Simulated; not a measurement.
# YSn3(100) (Pm-3m bulk, slab 10 Å thick): simulated STM

Aim: relax YSn3(100) (Pm-3m bulk, slab 10 Å thick), then simulate its STM images at several biases.

Computed with an electronic-structure code (DFT PBE, scalar-relativistic, plane waves, PAW, unless a step's input says otherwise).

### Step 1. Starting point

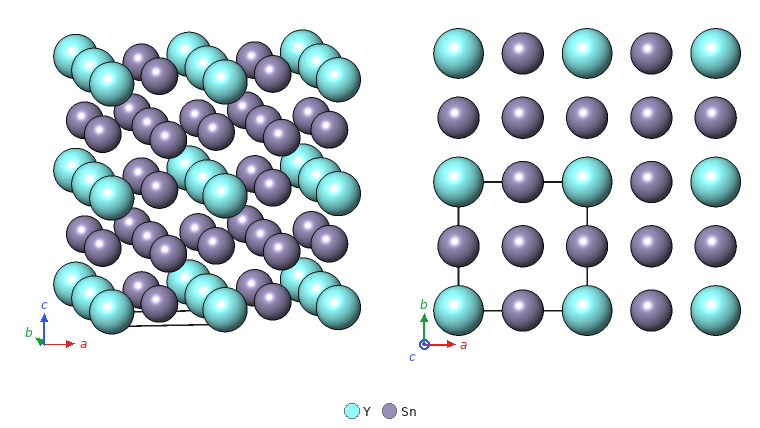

Start, viewed from the side (left, normal up) and from above (right); yttrium light teal, tin purple; 2×2 surface cells, with atoms on the cell's edges repeated; the outline under the slab is one cell, and the vacuum is left out.

Coordinates:

```cif
data_structure
_symmetry_space_group_name_H-M 'P 1'
_symmetry_Int_Tables_number 1
_cell_length_a 4.6660
_cell_length_b 4.6660
_cell_length_c 27.3320
_cell_angle_alpha 90.000
_cell_angle_beta 90.000
_cell_angle_gamma 90.000
_cell_volume 595.06
loop_
_atom_site_label
_atom_site_type_symbol
_atom_site_fract_x
_atom_site_fract_y
_atom_site_fract_z
_atom_site_occupancy
Y1 Y 0.00000 0.00000 0.32928 1
Sn1 Sn 0.50000 0.50000 0.32928 1
Sn2 Sn 0.00000 0.50000 0.41464 1
Sn3 Sn 0.50000 0.00000 0.41464 1
Y2 Y 0.00000 0.00000 0.50000 1
Sn4 Sn 0.50000 0.50000 0.50000 1
Sn5 Sn 0.00000 0.50000 0.58536 1
Sn6 Sn 0.50000 0.00000 0.58536 1
Y3 Y 0.00000 0.00000 0.67072 1
Sn7 Sn 0.50000 0.50000 0.67072 1
```

Slab cut from the bulk at the bulk's listed lattice constants, lower half held.

### Step 2. Relaxing the atoms

Input file input.yaml:

```yaml
crystal:
  lattice:
    - [4.666, 0.0, 0.0]
    - [0.0, 4.666, 0.0]
    - [0.0, 0.0, 27.331999745]
  atoms:
    - { symbol: "Y", position: [0.0, 0.0, 0.3292843584] }
    - { symbol: Sn, position: [0.5, 0.5, 0.3292843584] }
    - { symbol: Sn, position: [0.0, 0.5, 0.4146421792] }
    - { symbol: Sn, position: [0.5, 0.0, 0.4146421792] }
    - { symbol: "Y", position: [0.0, 0.0, 0.5] }
    - { symbol: Sn, position: [0.5, 0.5, 0.5] }
    - { symbol: Sn, position: [0.0, 0.5, 0.5853578208] }
    - { symbol: Sn, position: [0.5, 0.0, 0.5853578208] }
    - { symbol: "Y", position: [0.0, 0.0, 0.6707156416] }
    - { symbol: Sn, position: [0.5, 0.5, 0.6707156416] }
basis:
  ecutwfc: 420.0
  fft_grid_basis: typed
kpoints:
  mp_grid: { grid: [6, 6, 1] }
hamiltonian:
  xc: pbe
  pseudopotentials: { kind: paw }
scf:
  occupations: { method: gaussian, width: 0.1 }
output:
  forces: true
  eigenvalues: true
efield:
  axis: 3
  dipole_correction: true
  ramp_width: 0.04
relax:
  adjacent_minimum: "off"
  f_tol: 0.04
  max_steps: 40
  constraints: [{ sites: [0, 1, 2, 3] }]
```

Started as:

```
dft run input.yaml --threads 2 --pin off --max-ram 4423MiB --backend cpu --events-out ev --progress --plain --runs-dir out
```

Output:

```text
Warning: RAYON_NUM_THREADS=2 ignored (pool sized by the plan → 2); use --threads N
Engine: dft, aarch64-unknown-linux-gnu
Pseudopotentials: kind: paw
Pseudopotential: Y, paw, valence charge 11, recommended cutoff 420 eV (normal), Y.paw
Pseudopotential: Sn, paw, valence charge 14, recommended cutoff 420 eV (normal), Sn.paw
Functional definition: PBE
  parameter kappa = 0.804
  parameter beta = 0.06672455060314922
  exchange = pbe_x(kappa = kappa, mu = beta*pi^2/3)
  correlation = pbe_c(beta = beta)
Crystal: 10 atoms, lattice volume = 595.060 Å³
Basis set: ecut = 420 eV, 11619 PW (Γ), exchange–correlation on 64×64×384 points (8 copies of the dense FFT grid, shifted against one another)
Bands: 79, of which v1, the nominal top of the filled ones, is band 66 counted from 1 (65 counted from 0)
Symmetry: 8 space group operations
k-points: 10 of 36
Non-local potential: Y, projectors of the file, l = 0: 3, l = 1: 2, l = 2: 2, l = 3: 1
Non-local potential: Sn, projectors of the file, l = 0: 2, l = 1: 2, l = 2: 2, l = 3: 2
PAW form: soft (Blöchl's): semilocal exchange-correlation on the pseudo side does not see the compensation charge
PAW one-centre angular grid: Y, 590 points (default); XC on 64 Gauss nodes
PAW one-centre angular grid: Sn, 590 points (default); XC on 64 Gauss nodes
Initial density: superposition of atomic densities (neutral atoms: chi_scale 0, normalization atom), corrected by the library's trained network
Initial wavefunctions: pseudopotential atomic-orbital guess
Functional: x = pbe(κ = 0.804, μ = 0.2195149727645171), c = pbe(β = 0.06672455060314922)
SCF iter   1: F=—  HF=-53718.399740 eV  |F-HF|=—  |Δ(HF+E_count)|=         —  Δρ=2.53e-3  dr2=8.96e-1  ethr=1.77e-3  p=0.000 e·Å  D=7.82e-14 V/Å  ΔV_dip=-0.00 eV  dr2_dipole=1.35e-6  V_vac-E_F(+/−)=3.52/3.52 eV  ⟨swp⟩=8.3  Hψ=3120  notcnv=0
efield: sawtooth ramp at fractional position 0.9800 (placed from the atoms, in the widest stretch of the axis that holds none; the zero of the levels goes with the place), width 0.0400; the density the first Hamiltonian is built on has a dipole p = 0.000 e·Å; the dipole correction subtracts the counter field D = 7.82e-14 V/Å, which shifts the + side's vacuum level by -0.00 eV against the − side's; the planar-averaged density in the ramp window peaks in size at 5.8e-7 e/Å³
preconditioner: auto → LDOS  [insulator: Δε(μ)=0.153 eV  Ē_g=18.167 eV  σ=0.100 eV  W_gap=0.72  n_scr=114 (ndim 8)  ℏωp=17.0 eV  f_vac=0.509  D(μ)=2.80/eV (n_scr^D=8)  ε∞_Penn≈1.9  β→1.0]
SCF iter   2: F=—  HF=-53718.458913 eV  |F-HF|=—  |Δ(HF+E_count)|=   5.92e-2  Δρ=3.63e-3  dr2=2.09e0  ethr=6.84e-4  p=0.000 e·Å  D=1.50e-5 V/Å  ΔV_dip=-0.00 eV  dr2_dipole=5.12e-6  V_vac-E_F(+/−)=3.16/3.16 eV  ⟨swp⟩=3.2  Hψ=1154  notcnv=0  defer=45  recentre
SCF iter   3: F=—  HF=-53718.345194 eV  |F-HF|=—  |Δ(HF+E_count)|=   1.14e-1  Δρ=6.36e-4  dr2=4.68e-2  ethr=6.84e-4  p=0.000 e·Å  D=2.71e-6 V/Å  ΔV_dip=-0.00 eV  dr2_dipole=3.58e-7  V_vac-E_F(+/−)=3.38/3.38 eV  ⟨swp⟩=2.8  Hψ=1036  notcnv=0  defer=41
SCF iter   4: F=—  HF=-53718.342853 eV  |F-HF|=—  |Δ(HF+E_count)|=   2.34e-3  Δρ=1.09e-4  dr2=3.40e-4  ethr=3.57e-5  p=-0.000 e·Å  D=-7.45e-6 V/Å  ΔV_dip=0.00 eV  dr2_dipole=3.51e-7  V_vac-E_F(+/−)=3.33/3.33 eV  ⟨swp⟩=1.9  Hψ=918  notcnv=0  defer=25
SCF iter   5: F=—  HF=-53718.343001 eV  |F-HF|=—  |Δ(HF+E_count)|=   1.48e-4  Δρ=3.88e-5  dr2=2.15e-5  ethr=2.59e-7  p=0.000 e·Å  D=1.46e-6 V/Å  ΔV_dip=-0.00 eV  dr2_dipole=2.69e-8  V_vac-E_F(+/−)=3.32/3.32 eV  ⟨swp⟩=2.4  Hψ=1415  notcnv=0  defer=23
SCF iter   6: F=-53718.343006 eV  HF=-53718.343006 eV  |F-HF|=4.63e-7  |Δ(HF+E_count)|=   4.72e-6  Δρ=1.09e-5  dr2=9.22e-7  ethr=1.64e-8  p=-0.000 e·Å  D=-5.70e-7 V/Å  ΔV_dip=0.00 eV  dr2_dipole=7.45e-9  V_vac-E_F(+/−)=3.32/3.32 eV  ⟨swp⟩=14.4  Hψ=3486  notcnv=0
SCF 1 converged in 6 iterations: F = -53718.343006 eV  dr2 = 9.22e-7
relax step   1: F+E_penalty+E_count = -53718.34300619 eV  Δ(F+E_penalty+E_count) = +0.000e0 eV  max|allowed force component| = 8.633e-1 eV/Å  Δτ_max = 0.0000 Å  (6 SCF iters, dr2 threshold 4.00e-5 eV, accepted)
[... 13 lines left out ...]
relax step   2: F+E_penalty+E_count = -53718.49379629 eV  Δ(F+E_penalty+E_count) = -1.508e-1 eV  max|allowed force component| = 1.732e-1 eV/Å  Δτ_max = 0.1930 Å  (6 SCF iters, dr2 threshold 4.66e-5 eV, accepted)
[... 9 lines left out ...]
relax step   3: F+E_penalty+E_count = -53718.50054919 eV  Δ(F+E_penalty+E_count) = -6.753e-3 eV  max|allowed force component| = 3.381e-2 eV/Å  Δτ_max = 0.0597 Å  (6 SCF iters, dr2 threshold 1.88e-6 eV, accepted)
[... 7 lines left out ...]
relax step   4: F+E_penalty+E_count = -53718.50054970 eV  Δ(F+E_penalty+E_count) = -5.117e-7 eV  max|allowed force component| = 3.380e-2 eV/Å  Δτ_max = 0.0000 Å  (3 SCF iters, accepted)
SCF converged after 3 iterations
Free energy (F): -53718.500550 eV
Harris-Foulkes:  -53718.500550 eV  (|F-HF|=7.51e-8)
Internal energy: -53718.480578 eV  (E = F + TS)
E sigma→0 (E₀):  -53718.490564 eV
Entropy (-TS):   -0.019972 eV (-1.997 meV/atom)
Fermi energy:    3.270196 eV
Dipole field:    D = -0.010591 V/Å  (p = -0.034827 e·Å, saw-weighted, corrected)
Work function:   Φ+ = 3.6520 eV   Φ− = 3.3625 eV
Levels:          The Fermi level and band energies are counted from a zero that moves with the ramp; work functions are not
--- Per-component energies (eV) ---
  E_band       = -1889.210418
  E_kinetic    = 2221.486284
  E_local      = -116342.962168  (includes V_loc(G=0)·N_el)
  E_nonlocal   = -77.672221
  E_hartree    = 58113.284544
  E_xc         = -3198.724824
  E_vxc        = -1270.749802  (∫ρ·V_xc dr)
  E_paw        = -37429.681288  (= ΣΔE_a)
  E_vpaw       = -2645.935958  (= ΣTr[D̂ρ^β])
  E_aug_tail   = 0.000007  (compensation charges beyond the density's cutoff)
  E_efield     = 0.000184  (sawtooth field / dipole correction)
  E_vefield    = 0.050153  (∫n·V_field dr)
  E_ewald      = 42995.788904
  E_smearing   = -0.019972  (= −TS)
  E_closure    = 0.000000  (closes the sum)
  Σ components = -53718.500550   (vs F -53718.500550, Δ=0.00e0)
--- Forces (eV/Å), atoms counted from 1 ---
  atom   1  Y     -0.00000000     0.00000000     0.81590124
  atom   2  Sn     0.00000000     0.00000000    -0.62246189
  atom   3  Sn     0.00000000     0.00000000    -0.11021375
  atom   4  Sn     0.00000000     0.00000000    -0.11021375
  atom   5  Y     -0.00000000     0.00000000     0.02103958
  atom   6  Sn     0.00000000     0.00000000     0.00661116
  atom   7  Sn     0.00000000     0.00000000    -0.01258642
  atom   8  Sn    -0.00000000     0.00000000    -0.01258642
  atom   9  Y      0.00000000     0.00000000    -0.00929871
  atom  10  Sn     0.00000000     0.00000000     0.03379762
  max |Σ_I F_I| component: 1.13e-5 eV/Å
--- Band table (eV; the first three rows and the last of 10) ---
  k-point 0: bands = ["-40.3219", "-39.9834", "-39.9425", "-20.4323", "-20.2322", "-20.2322", "-20.1146", "-19.9931", "-19.9487", "-19.9487", "-19.9318", "-19.9318", "-18.3009", "-18.2624", "-18.2586", "-18.2228", "-18.2228", "-18.2115", "-18.1685", "-18.1585", "-18.1585", "-18.1358", "-18.1235", "-18.1187", "-18.1187", "-18.0998", "-18.0777", "-18.0750", "-18.0750", "-18.0382", "-18.0304", "-18.0260", "-17.9882", "-17.9867", "-17.9821", "-17.9821", "-17.9416", "-17.8548", "-17.8142", "-17.8142", "-17.7872", "-17.7842", "-17.7543", "-17.7448", "-17.7448", "-17.6882", "-17.6607", "-7.2566", "-6.6075", "-4.7671", "-3.6367", "-2.4329", "-1.7105", "-1.3719", "0.3940", "0.3940", "0.5459", "0.5459", "0.8630", "1.7461", "1.8446", "2.8735", "2.9546", "3.3582", "3.3582", "3.6936", "3.6936", "3.8185", "4.0287", "4.0287", "4.6947", "4.7478", "4.7478", "4.7912", "4.8275", "4.9479", "5.2009", "5.4076", "5.6040"]
[... 3 lines left out ...]
--- Relaxed structure (4 steps of the walk, 4 accepted, 0 SCFs on fresh bases) ---
  F+E_penalty+E_count = -53718.50054970 eV   max|allowed force component| = 3.380e-2 eV/Å
  atoms:
    - { symbol: Y, position: [0.0, 0.0, 0.3292843583999999] }
    - { symbol: Sn, position: [0.5, 0.5, 0.3292843583999999] }
    - { symbol: Sn, position: [0.0, 0.5, 0.4146421792] }
    - { symbol: Sn, position: [0.5, 0.0, 0.4146421792] }
    - { symbol: Y, position: [-2.0637911963000812e-35, 0.0, 0.5016961939156214] }
    - { symbol: Sn, position: [0.5, 0.5, 0.5013589143435717] }
    - { symbol: Sn, position: [-4.1275823926001623e-35, 0.5, 0.5878291591404056] }
    - { symbol: Sn, position: [0.5, 0.0, 0.5878291591404056] }
    - { symbol: Y, position: [1.805817296762571e-35, 0.0, 0.665837868266388] }
    - { symbol: Sn, position: [0.5, 0.5, 0.6791988400917559] }
```

Wall time 2.7 min (2 threads of Arm Neoverse N1, shared host); peak memory 1 GiB.

The steps of the relaxation:

```
step  E - E(step 1) (eV/cell)  largest force component (eV/Å)
   1                   0.0000                          0.8633
   2                  -0.1508                          0.1732
   3                  -0.1575                          0.0338
   4                  -0.1575                          0.0338
```

Step 1 is the start.

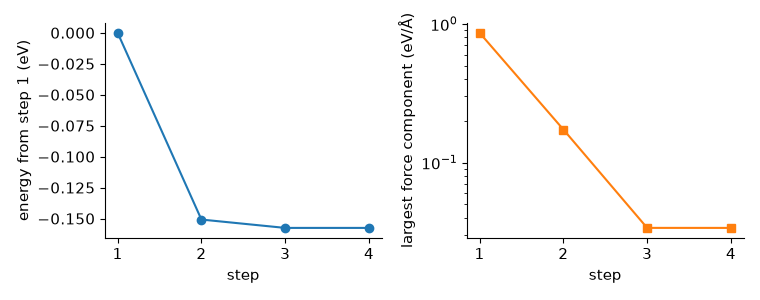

Energy and largest force along the relaxation.

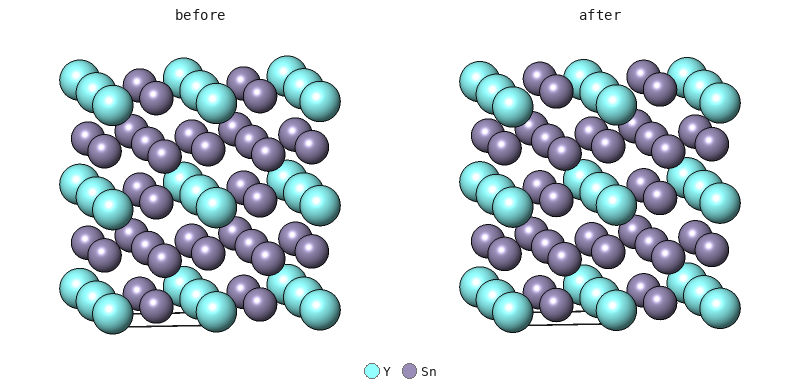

The structure before (left) and after (right) the relaxation, drawn at the same scale.

A dipole layer in the vacuum cancels the field that periodic copies would set up if the slab's two faces differ.

Atoms 1, 2, 3, 4, counted from 1, stay fixed.

This gives work function 3.65 eV (top face), 3.36 eV (bottom face); dipole along +c -0.035 e·Å per cell.

[end of part 1 of 2]
